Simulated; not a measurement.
# The band structure of PbS

Galena (PbS), cubic, space group Fm3̄m (No. 225); a = 5.931 Å. The bands below were taken from a PBE calculation by the program (a plane-wave cutoff of 420 eV and 6 × 6 × 6 k-points). Dots are the computed points. Zero is the top of the valence band.

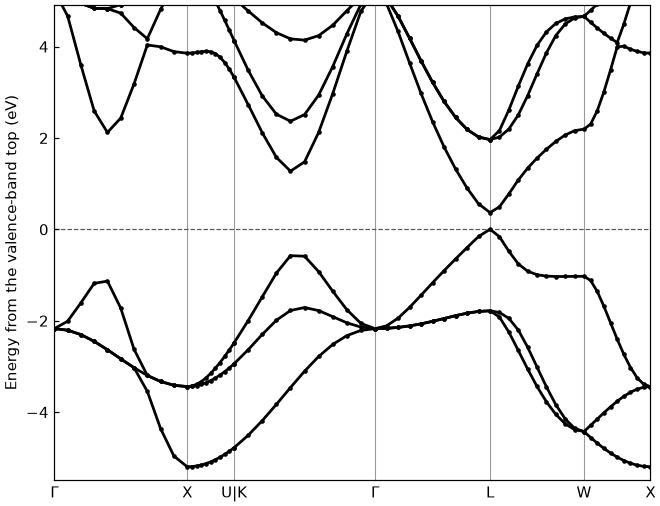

Both band edges lie at L on this path. The smallest gap on the path, 0.37 eV, is a vertical one to within 0.01 eV. The top valence bands (3 of them) reach down to −5.2 eV. The run leaves out spin–orbit coupling, which for Pb splits and shifts bands noticeably.

| point | highest filled (eV) | lowest empty (eV) | difference (eV) |
| --- | --- | --- | --- |
| Γ | −2.17 | 5.22 | 7.39 |
| X | −3.44 | 3.86 | 7.30 |
| U | −2.48 | 3.33 | 5.81 |
| K | −2.48 | 3.33 | 5.81 |
| L | 0.00 | 0.37 | 0.37 |
| W | −1.03 | 2.19 | 3.22 |

Some of these levels lie outside the frame of the plot.

Measured cost: 2.4 s on 1 × NVIDIA GB200 (shared by up to 2 runs) with 24 threads of Arm Neoverse V2, shared host (SCF and bands, PBE, PbS, 2 atoms, k-mesh 6×6×6, cutoff 420 eV).
